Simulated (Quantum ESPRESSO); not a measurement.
# X-ray emission from the valence band of NaNO₃

NaNO₃, trigonal, space group R32 (No. 155); a = 5.007 Å and c = 8.581 Å. Computed with PBEsol in Quantum ESPRESSO (a plane-wave cutoff of 544 eV and 6 × 6 × 6 k-points). Each emission line was made from the density of states around the emitting atom, broadened by 0.2 eV (Gaussian, full width), by the core hole's lifetime and by 0.08 eV more for each eV of depth, for the lifetime of the hole that is left in the band, without transition matrix elements; energies count from the valence-band top, not from the core level.

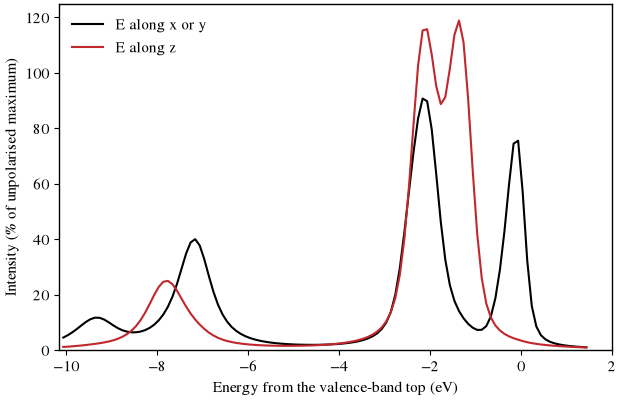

Peaks of over 60 % of a curve's maximum lie at −2.2 and −0.1 eV with E along x or y; −2.1 and −1.4 eV with E along z. The O K line shows p states of O, and light polarised along an axis picks the p orbitals that point along it. The difference between the curves is the anisotropy of these orbitals in the crystal.

The run says nothing on whether this crystal structure is the stable one.

Wall times in the study that this comes from, which may hold more runs than are used here (PBEsol, NaNO3, 5 atoms, k-mesh 6×6×6, cutoff 544.2 eV), all on 4 MPI ranks of Arm Neoverse V2, shared host:

| program | run | wall time |
| --- | --- | --- |
| Quantum ESPRESSO's pw.x | SCF | 5 s |
| Quantum ESPRESSO's projwfc.x | projections | 1.3 s |

Each time is that of one step. Some steps read the files of earlier runs, which need not all be listed here.

[This study's Quantum ESPRESSO runs used version 7.5.]
